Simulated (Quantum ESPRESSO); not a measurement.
# How the atoms of BaLiF₃ vibrate

BaLiF₃ (space group Pm3̄m, No. 221), a = 3.892 Å. The arrows show how the atoms move in two of the vibrations at the zone centre; half a period later all arrows turn round. Modes computed with LDA in Quantum ESPRESSO (a plane-wave cutoff of 1143 eV and 8 × 8 × 8 k-points), at the computed lattice constants.

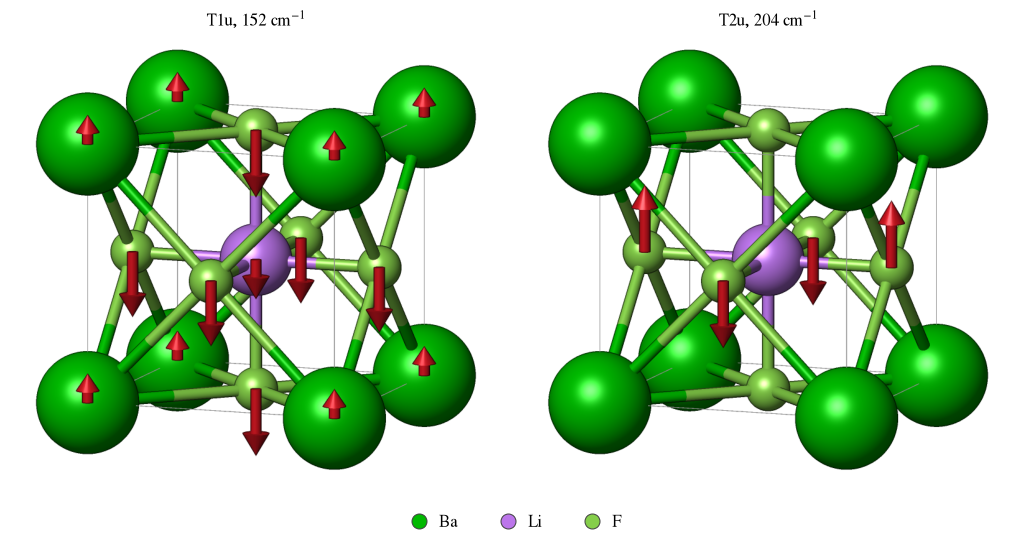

- The T1u mode at 152 cm⁻¹ is threefold, so the motion can also point elsewhere; in it F has 66 % of the kinetic energy. It absorbs infrared light.
- The T2u mode at 204 cm⁻¹ is threefold, so the motion can also point elsewhere; in it the Ba atom and the Li atom stay at rest and the F atoms move. It absorbs no infrared light.
- For polar vibrations these are the transverse frequencies; the longitudinal partner, which the crystal's own electric field lifts, lies higher.

Whether BaLiF₃ takes this structure at room conditions isn't tested here.

Measured cost of this study's runs, whether or not they are used above (LDA, BaLiF3, 5 atoms, k-mesh 8×8×8, cutoff 84 Ry), on shared hosts:

| program | run | hardware | wall time |
| --- | --- | --- | --- |
| Quantum ESPRESSO's pw.x | SCF | 4 MPI ranks of Arm Neoverse V2 | 17 s |
| Quantum ESPRESSO's ph.x | phonons by linear response | 4 MPI ranks of Arm Neoverse V2 | 23 min |
| Quantum ESPRESSO's dynmat.x | zone-centre modes, IR and Raman | 1 thread of Arm Neoverse V2 | 0.47 s |

Each time is that of one step. Some steps read the files of earlier runs, which need not all be listed here.

[This study's Quantum ESPRESSO runs used a patched development version (8.0dev).]
